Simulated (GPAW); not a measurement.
# The As K absorption edge of AsP beside the emission into the same level

AsP, trigonal, space group R3m (No. 160), with a = 3.685 Å and c = 9.979 Å. Nearest to the absorbing atom are six P at 2.45 to 3.00 Å. GPAW gave the spectrum, with LDA and dipole transitions into the empty bands. The core level stays filled, so the final states are those of the ground state. The lines are broadened by a Gaussian of 2.14 eV full width that widens to 3.5 eV at 25 eV.

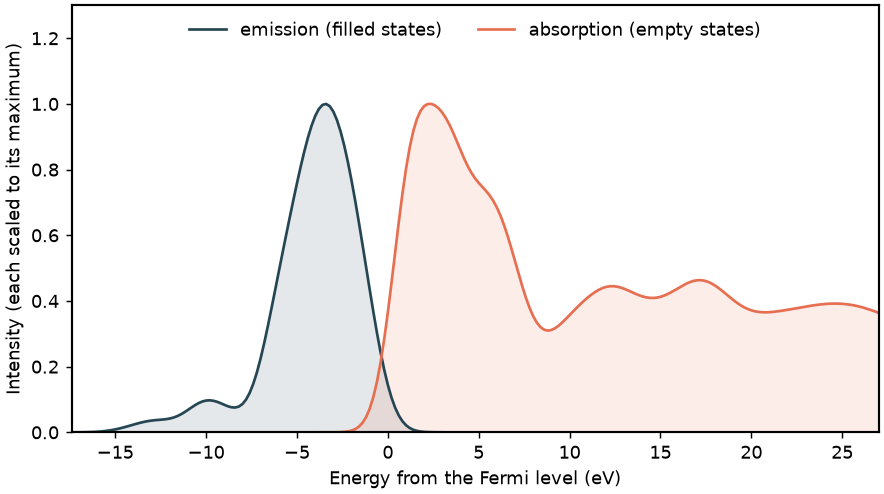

The emission is strongest 3.4 eV below the Fermi level, the absorption 2.3 eV above it. There is no gap on the mesh used, so the filled and empty parts meet. Both parts show the p character at the As atom: emission that of the filled bands, absorption that of the empty ones. Such bands belong to the neighbours as well. The missing core hole would change the absorption, in the first few eV most of all. The structure is taken as given: this run doesn't tell whether it is the form that the compound takes at room conditions.

Values given without a source come from calculations.

What the underlying runs cost (GPAW, LDA, AsP, 2 atoms, cutoff 430 eV), all on 2 MPI ranks of Arm Neoverse N1, shared host:

| run | k-mesh | spectrum's k-mesh | empty bands | wall time |
| --- | --- | --- | --- | --- |
| SCF | 8×8×8 | – | – | 15 s |
| core-level spectrum | 11×11×11 | 8×8×8 | 27 | 3 min |
